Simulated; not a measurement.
**InGaN2: how the settings move a single-point run**

Aim: see which settings change the result for InGaN2, by how much, and at what cost.

Method: reference: DFT, PBEsol, plane waves, PAW.

## (1) The structure to begin with

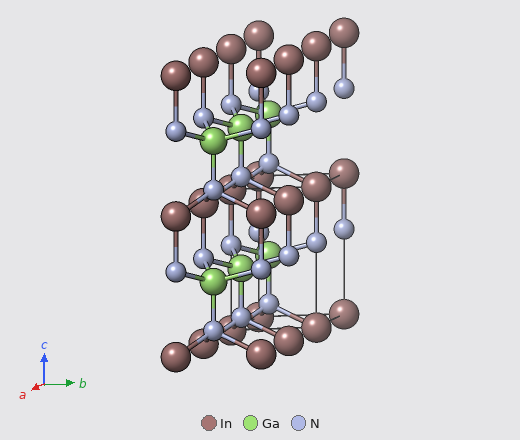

Start, viewed slightly off an axis; indium brown, gallium green, nitrogen light blue. 3×1×2 cells are drawn. Atoms on the faces are drawn again on the opposite ones.

As a file:

```
In Ga N
1.0
     3.35939    0.00000    0.00000
    -1.67969    2.90931    0.00000
     0.00000    0.00000    5.50482
In Ga N
1 1 2
Direct
  0.00000 0.00000 0.99763
  0.66667 0.33333 0.49548
  0.66667 0.33333 0.14620
  0.00000 0.00000 0.60229
```

## (2) The reference run

input.yaml

```yaml
crystal:
  lattice:
    - [3.3593852046, 0.0, 0.0]
    - [-1.6796926023, 2.9093129283, 0.0]
    - [0.0, 0.0, 5.5048224256]
  atoms:
    - { symbol: In, position: [0.0, 0.0, 0.9976331363] }
    - { symbol: Ga, position: [0.6666666667, 0.3333333333, 0.4954792141] }
    - { symbol: "N", position: [0.6666666667, 0.3333333333, 0.1462007795] }
    - { symbol: "N", position: [0.0, 0.0, 0.60228587] }
kpoints:
  mp_grid: { grid: [6, 6, 4] }
hamiltonian:
  xc: pbesol
scf:
  occupations: { method: fixed }
  n_extra_bands: 5
output:
  forces: true
  stress: true
  eigenvalues: true
  write_density: true
  write_potential: true
  elf: true
  volumetric_format: npy
```

The run is started by

```
dft run input.yaml --threads 4 --pin off --max-ram 4608MiB --backend cpu --events-out ev --progress --plain --runs-dir out
```

The main lines of its log:

```text
[...]
Basis set: ecut = 420 eV, 1099 PW (Γ), exchange–correlation on 48×48×80 points (8 copies of the dense FFT grid, shifted against one another)
[...]
k-points: 24 of 144 (time reversal used)
[...]
SCF iter   1: F=—  HF=-10026.441937 eV  |F-HF|=—  |Δ(HF+E_count)|=         —  Δρ=1.35e-2  dr2=1.04e-1  ethr=1.77e-3  ⟨swp⟩=4.8  Hψ=1974  notcnv=0  defer=65
preconditioner: auto → Resta (q_TF=auto, 2.552 Å⁻¹)  ε∞=4.6  [insulator: Δε(μ)=0.199 eV  Ē_g=16.042 eV  n_scr=22 (ndim 8)  ℏωp=30.4 eV  f_vac=0.011  ε∞_Penn≈4.6]
SCF iter   2: F=—  HF=-10026.414577 eV  |F-HF|=—  |Δ(HF+E_count)|=   2.74e-2  Δρ=2.21e-3  dr2=2.00e-3  ethr=2.88e-4  ⟨swp⟩=2.0  Hψ=882  notcnv=0  defer=70
[...]
SCF iter   6: F=—  HF=-10026.414210 eV  |F-HF|=—  |Δ(HF+E_count)|=   6.30e-6  Δρ=4.47e-5  dr2=1.01e-6  ethr=3.47e-8  ⟨swp⟩=2.0  Hψ=895  notcnv=0  defer=24
SCF iter   7: F=-10026.414210 eV  HF=-10026.414211 eV  |F-HF|=1.17e-7  |Δ(HF+E_count)|=   7.79e-7  Δρ=1.34e-5  dr2=9.97e-8  ethr=2.78e-10  ⟨swp⟩=12.0  Hψ=4570  notcnv=0
[...]
SCF converged after 7 iterations
Free energy (F): -10026.414210 eV
[...]
E sigma→0 (E₀):  -10026.414210 eV
Fermi energy:    9.588657 eV
[...]
  P = ⅓ Tr σ = -0.6877 GPa (-6.877 kbar)
[...]
```

Wall time 2.6 s (4 threads of AMD EPYC (Zen 3), shared host); peak memory 0.41 GiB.

## (3) Changed: occupations.method methfessel_paxton, occupations.width 0.5

Edit input.yaml of step 2 so:

```diff
@@ -15,3 +15,3 @@
 scf:
-  occupations: { method: fixed }
+  occupations: { method: methfessel_paxton, width: 0.5 }
   n_extra_bands: 5
@@ -21,5 +21 @@
   eigenvalues: true
-  write_density: true
-  write_potential: true
-  elf: true
-  volumetric_format: npy
```

The run is started by

```
dft run input.yaml --threads 4 --pin off --max-ram 4608MiB --backend cpu --events-out ev --progress --plain --runs-dir out
```

Output:

```text
Warning: RAYON_NUM_THREADS=4 ignored (pool sized by the plan → 4); use --threads N
scf.n_extra_bands = 5 over 18 filled bands (N_el = 36.0): the run solves 23 bands
Engine: dft, x86_64-unknown-linux-gnu
Pseudopotentials: kind: paw
Pseudopotential: In, paw, valence charge 13, recommended cutoff 420 eV (normal), In.paw
Pseudopotential: Ga, paw, valence charge 13, recommended cutoff 420 eV (normal), Ga.paw
Pseudopotential: N, paw, valence charge 5, recommended cutoff 420 eV (normal), N.paw
Functional definition: PBEsol
  exchange = pbesol_x
  correlation = pbesol_c
Crystal: 4 atoms, lattice volume = 53.801 Å³
Basis set: ecut = 420 eV, 1099 PW (Γ), exchange–correlation on 48×48×80 points (8 copies of the dense FFT grid, shifted against one another)
Bands: 23, of which v1, the nominal top of the filled ones, is band 18 counted from 1 (17 counted from 0)
Symmetry: 6 space group operations
Space group: P3m1 (ITA 156), of the structure as read, at distance tolerance 3.8e-5 Å
k-points: 24 of 144 (time reversal used)
Non-local potential: In, projectors of the file, l = 0: 2, l = 1: 2, l = 2: 2, l = 3: 2
Non-local potential: Ga, projectors of the file, l = 0: 2, l = 1: 2, l = 2: 3, l = 3: 1
Non-local potential: N, projectors of the file, l = 0: 2, l = 1: 2, l = 2: 1
PAW form: soft (Blöchl's): semilocal exchange-correlation on the pseudo side does not see the compensation charge
PAW frozen core: In, regenerated for the run's functional, and the local potential with it (the file was generated under x = pbe(κ = 0.804, μ = 0.2195149727645171), c = pbe(β = 0.06672455060314922))
PAW frozen core: Ga, regenerated for the run's functional, and the local potential with it (the file was generated under x = pbe(κ = 0.804, μ = 0.2195149727645171), c = pbe(β = 0.06672455060314922))
PAW frozen core: N, regenerated for the run's functional, and the local potential with it (the file was generated under x = pbe(κ = 0.804, μ = 0.2195149727645171), c = pbe(β = 0.06672455060314922))
PAW one-centre angular grid: In, 590 points (default); XC on 64 Gauss nodes
PAW one-centre angular grid: Ga, 590 points (default); XC on 64 Gauss nodes
PAW one-centre angular grid: N, 110 points (default); XC on 64 Gauss nodes
Initial density: superposition of atomic densities (neutral atoms: chi_scale 0, normalization atom), corrected by the library's trained network
Initial wavefunctions: pseudopotential atomic-orbital guess
Functional: x = pbesol(κ = 0.804, μ = 0.12345679012345678), c = pbesol(β = 0.046)
SCF iter   1: F=—  HF=-10026.436384 eV  |F-HF|=—  |Δ(HF+E_count)|=         —  Δρ=1.36e-2  dr2=1.06e-1  ethr=1.77e-3  ⟨swp⟩=4.7  Hψ=2172  notcnv=0
preconditioner: auto → Kerker (q_TF=auto, 2.552 Å⁻¹)  [metal: Δε(μ)=0.199 eV  Ē_g=16.040 eV  σ=0.500 eV  W_gap=0.33  n_scr=22 (ndim 8)  ℏωp=30.4 eV  f_vac=0.011  D(μ)=0.21/eV (n_scr^D=0)]
SCF iter   2: F=—  HF=-10026.409412 eV  |F-HF|=—  |Δ(HF+E_count)|=   2.70e-2  S|Δr|=    0.00e0  Δρ=3.02e-3  dr2=6.35e-3  ethr=2.95e-4  ⟨swp⟩=1.5  Hψ=792  notcnv=0
SCF iter   3: F=—  HF=-10026.408151 eV  |F-HF|=—  |Δ(HF+E_count)|=   1.26e-3  S|Δr|=    0.00e0  Δρ=1.22e-3  dr2=9.75e-4  ethr=1.76e-5  ⟨swp⟩=2.2  Hψ=709  notcnv=0
SCF iter   4: F=—  HF=-10026.408075 eV  |F-HF|=—  |Δ(HF+E_count)|=   7.65e-5  S|Δr|=    0.00e0  Δρ=3.74e-4  dr2=1.53e-4  ethr=2.71e-6  ⟨swp⟩=2.0  Hψ=943  notcnv=0
SCF iter   5: F=—  HF=-10026.408075 eV  |F-HF|=—  |Δ(HF+E_count)|=   5.64e-7  S|Δr|=    0.00e0  Δρ=2.18e-4  dr2=3.48e-5  ethr=4.25e-7  ⟨swp⟩=2.3  Hψ=758  notcnv=0
SCF iter   6: F=—  HF=-10026.408070 eV  |F-HF|=—  |Δ(HF+E_count)|=   5.41e-6  S|Δr|=    0.00e0  Δρ=7.30e-5  dr2=7.08e-6  ethr=9.67e-8  ⟨swp⟩=2.1  Hψ=927  notcnv=0
SCF iter   7: F=—  HF=-10026.408070 eV  |F-HF|=—  |Δ(HF+E_count)|=   7.49e-8  S|Δr|=    0.00e0  Δρ=3.78e-5  dr2=1.39e-6  ethr=1.97e-8  ⟨swp⟩=2.0  Hψ=914  notcnv=0
SCF iter   8: F=—  HF=-10026.408069 eV  |F-HF|=—  |Δ(HF+E_count)|=   5.40e-7  S|Δr|=    0.00e0  Δρ=2.02e-5  dr2=4.94e-7  ethr=3.87e-9  ⟨swp⟩=2.0  Hψ=906  notcnv=0
SCF iter   9: F=-10026.408069 eV  HF=-10026.408069 eV  |F-HF|=2.35e-8  |Δ(HF+E_count)|=   4.66e-8  S|Δr|=    0.00e0  Δρ=5.50e-6  dr2=5.04e-8  ethr=2.78e-10  ⟨swp⟩=5.8  Hψ=2535  notcnv=0
SCF 1 converged in 9 iterations: F = -10026.408069 eV  dr2 = 5.04e-8
SCF converged after 9 iterations
Stability not checked: this state was not tested for a lower state beside it, because cold or Methfessel-Paxton smearing, or corrected tetrahedra, fill the levels in a way that the test cannot read (fill_not_monotonic; see scf.lower_state_search)
Free energy (F): -10026.408069 eV
Harris-Foulkes:  -10026.408069 eV  (|F-HF|=2.35e-8)
Internal energy: -10026.423096 eV  (E = F + TS)
E sigma→0 (E₀):  -10026.411826 eV
Entropy (-TS):   0.015027 eV (3.757 meV/atom)
Fermi energy:    9.698505 eV
Step filling:    the computed levels leave a gap of 0.3082 eV = 0.6 smearing widths at the electron count; against every level under it full and every level over it empty, smearing changes F+E_penalty+E_count by +6.180 meV and its σ→0 estimate by +2.423 meV
--- Per-component energies (eV) ---
  E_band       = -12.653633
  E_kinetic    = 619.320513
  E_local      = -3255.954109  (includes V_loc(G=0)·N_el)
  E_nonlocal   = 891.934009
  E_hartree    = 1402.177931
  E_xc         = -399.135922
  E_vxc        = -307.941250  (∫ρ·V_xc dr)
  E_paw        = -6285.798206  (= ΣΔE_a)
  E_vpaw       = -764.365115  (= ΣTr[D̂ρ^β])
  E_aug_tail   = 0.000136  (compensation charges beyond the density's cutoff)
  E_ewald      = -3000.122526
  E_core_change = 1.155078  (= ΣΔE_core)
  E_smearing   = 0.015027  (= −TS)
  E_closure    = -0.000000  (closes the sum)
  Σ components = -10026.408069   (vs F -10026.408069, Δ=0.00e0)
--- Forces (eV/Å), atoms counted from 1 ---
  atom   1  In     0.00000000     0.00000000    -0.05727055
  atom   2  Ga     0.00000000    -0.00000000     0.07451443
  atom   3  N     -0.00000000     0.00000000    -0.05371112
  atom   4  N      0.00000000     0.00000000     0.03648024
  max |Σ_I F_I| component: 1.30e-5 eV/Å
--- Stress (GPa, compression-positive) ---
       -0.762273       0.000000       0.000000
        0.000000      -0.762273      -0.000000
        0.000000      -0.000000      -0.540745
  P = ⅓ Tr σ = -0.6884 GPa (-6.884 kbar)
--- Band table (eV; the first three rows and the last of 24) ---
  k-point 0: bands = ["-5.7524", "-5.4068", "-4.1042", "-4.1042", "-4.0465", "-3.9472", "-3.9472", "-3.7762", "-3.7762", "-3.3756", "-3.3756", "-2.0867", "2.9373", "8.3779", "8.3779", "9.2655", "9.5802", "9.5802", "9.8884", "12.8440", "16.9962", "18.5866", "18.5866"]
  k-point 1: bands = ["-5.6761", "-5.3799", "-4.1045", "-4.1045", "-3.9548", "-3.9548", "-3.9420", "-3.7668", "-3.7668", "-3.3777", "-3.3777", "-2.6166", "3.8316", "7.7142", "8.4850", "8.4850", "9.4632", "9.4632", "11.2333", "12.8443", "16.5754", "18.6041", "18.6041"]
  k-point 2: bands = ["-5.6023", "-5.3447", "-4.1046", "-4.1046", "-3.9625", "-3.9625", "-3.7576", "-3.7576", "-3.6123", "-3.3799", "-3.3799", "-3.3206", "5.4633", "5.9699", "8.6259", "8.6259", "9.3106", "9.3106", "12.1413", "12.7503", "16.0514", "18.0946", "18.6484"]
  k-point 23: bands = ["-5.5834", "-5.1477", "-4.0226", "-3.9950", "-3.9906", "-3.9347", "-3.6579", "-3.5638", "-3.4825", "-3.4421", "-2.0430", "-1.2224", "3.5002", "4.1873", "5.5075", "6.0312", "7.7692", "8.3268", "14.8716", "14.9476", "15.3706", "16.6055", "16.7090"]
```

It took 2 s on 4 threads of AMD EPYC (Zen 3), shared host; peak memory 0.41 GiB.

Changing the smearing moves the energy by +0.6 meV/atom (σ→0 values).

## (4) Variant: xc r2scan

Edit input.yaml of step 2 so:

```diff
@@ -13,3 +13,3 @@
 hamiltonian:
-  xc: pbesol
+  xc: r2scan
 scf:
@@ -21,5 +21 @@
   eigenvalues: true
-  write_density: true
-  write_potential: true
-  elf: true
-  volumetric_format: npy
```

The run is started by

```
dft run input.yaml --threads 4 --pin off --max-ram 4608MiB --backend cpu --events-out ev --progress --plain --runs-dir out
```

Output:

```text
Warning: RAYON_NUM_THREADS=4 ignored (pool sized by the plan → 4); use --threads N
scf.n_extra_bands = 5 over 18 filled bands (N_el = 36.0): the run solves 23 bands
[... 2 set-up lines as earlier in the session ...]
Pseudopotential: In, paw, valence charge 13, recommended cutoff 500 eV (meta_gga), In.paw
Pseudopotential: Ga, paw, valence charge 13, recommended cutoff 500 eV (meta_gga), Ga.paw
Pseudopotential: N, paw, valence charge 5, recommended cutoff 500 eV (meta_gga), N.paw
Functional definition: r2SCAN
  parameter k0 = 0.174
  parameter k1 = 0.065
  parameter a1 = 4.9479
  exchange = r2scan_x(k0 = k0, k1 = k1, a1 = a1)
  correlation = r2scan_c
Crystal: 4 atoms, lattice volume = 53.801 Å³
Basis set: ecut = 500 eV, 1365 PW (Γ), exchange–correlation on 100×100×180 points (64 copies of the dense FFT grid, shifted against one another)
Bands: 23, of which v1, the nominal top of the filled ones, is band 18 counted from 1 (17 counted from 0)
[... 2 set-up lines as earlier in the session ...]
k-points: 24 of 144 (time reversal used)
[... 4 set-up lines as earlier in the session ...]
PAW frozen core: In, regenerated for the run's functional (the file was generated under x = pbe(κ = 0.804, μ = 0.2195149727645171), c = pbe(β = 0.06672455060314922))
PAW frozen core: Ga, regenerated for the run's functional (the file was generated under x = pbe(κ = 0.804, μ = 0.2195149727645171), c = pbe(β = 0.06672455060314922))
PAW frozen core: N, regenerated for the run's functional (the file was generated under x = pbe(κ = 0.804, μ = 0.2195149727645171), c = pbe(β = 0.06672455060314922))
PAW one-centre angular grid: In, 590 points (default); XC on 289 of its mesh's 2783 points in the sphere
PAW one-centre angular grid: Ga, 590 points (default); XC on 160 Gauss nodes
PAW one-centre angular grid: N, 302 points (default); XC on 160 Gauss nodes
[... 2 set-up lines as earlier in the session ...]
Functional: x = r2scan, c = r2scan; τ floored in thin density (d = 2e-4 eV/Å³)
SCF iter   1: F=—  HF=-10172.824461 eV  |F-HF|=—  |Δ(HF+E_count)|=         —  Δρ=1.08e-2  dr2=2.97e-2  dr2_τ=1.64e-1  ethr=1.77e-3  ⟨swp⟩=4.9  Hψ=2028  notcnv=0  defer=70
preconditioner: auto → Resta (q_TF=auto, 2.552 Å⁻¹)  ε∞=4.1  [insulator: Δε(μ)=0.671 eV  Ē_g=17.166 eV  n_scr=22 (ndim 8)  ℏωp=30.4 eV  f_vac=0.010  ε∞_Penn≈4.1]
SCF iter   2: F=—  HF=-10172.877481 eV  |F-HF|=—  |Δ(HF+E_count)|=   5.30e-2  Δρ=5.36e-3  dr2=9.80e-3  dr2_τ=3.59e-4  ethr=8.26e-5  ⟨swp⟩=2.9  Hψ=1259  notcnv=0  defer=71
SCF iter   3: F=—  HF=-10172.876861 eV  |F-HF|=—  |Δ(HF+E_count)|=   6.20e-4  Δρ=2.87e-3  dr2=1.94e-3  dr2_τ=1.24e-4  ethr=2.72e-5  ⟨swp⟩=3.0  Hψ=979  notcnv=0  defer=72
SCF iter   4: F=—  HF=-10172.876928 eV  |F-HF|=—  |Δ(HF+E_count)|=   6.66e-5  Δρ=3.19e-4  dr2=4.30e-5  dr2_τ=8.94e-6  ethr=5.40e-6  ⟨swp⟩=3.0  Hψ=1009  notcnv=0  defer=72
SCF iter   5: F=—  HF=-10172.876953 eV  |F-HF|=—  |Δ(HF+E_count)|=   2.47e-5  Δρ=1.09e-4  dr2=4.10e-6  dr2_τ=3.95e-7  ethr=1.19e-7  ⟨swp⟩=2.0  Hψ=850  notcnv=0  defer=36
SCF iter   6: F=—  HF=-10172.876956 eV  |F-HF|=—  |Δ(HF+E_count)|=   3.78e-6  Δρ=4.34e-5  dr2=1.11e-6  dr2_τ=1.36e-7  ethr=1.14e-8  ⟨swp⟩=2.0  Hψ=943  notcnv=0  defer=45
SCF iter   7: F=-10172.876956 eV  HF=-10172.876956 eV  |F-HF|=6.12e-9  |Δ(HF+E_count)|=   2.46e-7  Δρ=1.10e-5  dr2=5.50e-8  dr2_τ=6.55e-9  ethr=2.78e-10  ⟨swp⟩=8.7  Hψ=3429  notcnv=0
SCF 1 converged in 7 iterations: F = -10172.876956 eV  dr2 = 5.50e-8
SCF converged after 7 iterations
Free energy (F): -10172.876956 eV
Harris-Foulkes:  -10172.876956 eV  (|F-HF|=6.12e-9)
Internal energy: -10172.876956 eV  (E = F + TS)
E sigma→0 (E₀):  -10172.876956 eV
Fermi energy:    9.494515 eV
--- Per-component energies (eV) ---
  E_band       = -29.019990
  E_kinetic    = 620.623480
  E_local      = -3262.698907  (includes V_loc(G=0)·N_el)
  E_nonlocal   = 892.040743
  E_hartree    = 1412.307555
  E_xc         = -380.746248
  E_vxc        = -332.526890  (∫ρ·V_xc dr)
  E_paw        = -6454.534399  (= ΣΔE_a)
  E_vpaw       = -790.917448  (= ΣTr[D̂ρ^β])
  E_aug_tail   = -0.000001  (compensation charges beyond the density's cutoff)
  E_vtau       = 19.843007  (kinetic-family band-sum trace: ∫τ·v_τ [+ j·A + Jᵃ·Aᵃ] dr)
  E_ewald      = -3000.122526
  E_core_change = 0.253347  (= ΣΔE_core)
  E_smearing   = -0.000000  (= −TS)
  E_closure    = 0.000000  (closes the sum)
  Σ components = -10172.876956   (vs F -10172.876956, Δ=0.00e0)
--- Forces (eV/Å), atoms counted from 1 ---
  atom   1  In     0.00000000     0.00000000    -0.00004139
  atom   2  Ga     0.00000000    -0.00000000    -0.00178410
  atom   3  N      0.00000000     0.00000000    -0.00021076
  atom   4  N      0.00000000     0.00000000     0.00206103
  max |Σ_I F_I| component: 2.48e-5 eV/Å
--- Stress (GPa, compression-positive) ---
       -0.020750       0.000000       0.000000
        0.000000      -0.020750      -0.000000
        0.000000      -0.000000      -0.091093
  P = ⅓ Tr σ = -0.0442 GPa (-0.442 kbar)
--- Band table (eV; the first three rows and the last of 24) ---
  k-point 0: bands = ["-6.6465", "-6.2551", "-4.6414", "-4.6414", "-4.6150", "-4.4834", "-4.4834", "-4.3638", "-4.3638", "-3.9672", "-3.9672", "-2.7737", "2.8228", "8.2540", "8.2540", "9.1818", "9.4945", "9.4945", "10.1612", "13.2986", "17.6182", "19.2239", "19.2239"]
  k-point 1: bands = ["-6.5738", "-6.2346", "-4.6410", "-4.6410", "-4.5113", "-4.4953", "-4.4953", "-4.3506", "-4.3506", "-3.9696", "-3.9696", "-3.2603", "3.6967", "7.6554", "8.3603", "8.3603", "9.3773", "9.3773", "11.4891", "13.2809", "17.1923", "19.2343", "19.2343"]
  k-point 2: bands = ["-6.5006", "-6.2086", "-4.6403", "-4.6403", "-4.5064", "-4.5064", "-4.3385", "-4.3385", "-4.1993", "-3.9722", "-3.9722", "-3.9165", "5.3487", "5.8428", "8.4994", "8.4994", "9.2272", "9.2272", "12.4932", "13.1164", "16.6797", "18.7690", "19.2727"]
  k-point 23: bands = ["-6.4423", "-5.9753", "-4.5506", "-4.5427", "-4.5122", "-4.4552", "-4.2501", "-4.1457", "-4.0690", "-4.0317", "-2.7685", "-1.9234", "3.3678", "4.1256", "5.3637", "5.9485", "7.6425", "8.2142", "15.3854", "15.4563", "15.8199", "17.1568", "17.3290"]
```

Run time: 5.1 s. Hardware: 4 threads of AMD EPYC (Zen 3), shared host; peak memory 0.53 GiB.

Total energies don't compare across a change of functional; the pressure goes from -0.7 to 0.0 GPa, the gap on the mesh goes from 0.30 to 0.67 eV and the largest force goes from 0.06 to 0.00 eV/Å. At this fixed cell a higher pressure means that this functional prefers a larger volume than the reference. Meta-GGAs of this kind usually give somewhat wider gaps than GGAs.

(Part 1 of 2 ends here.)
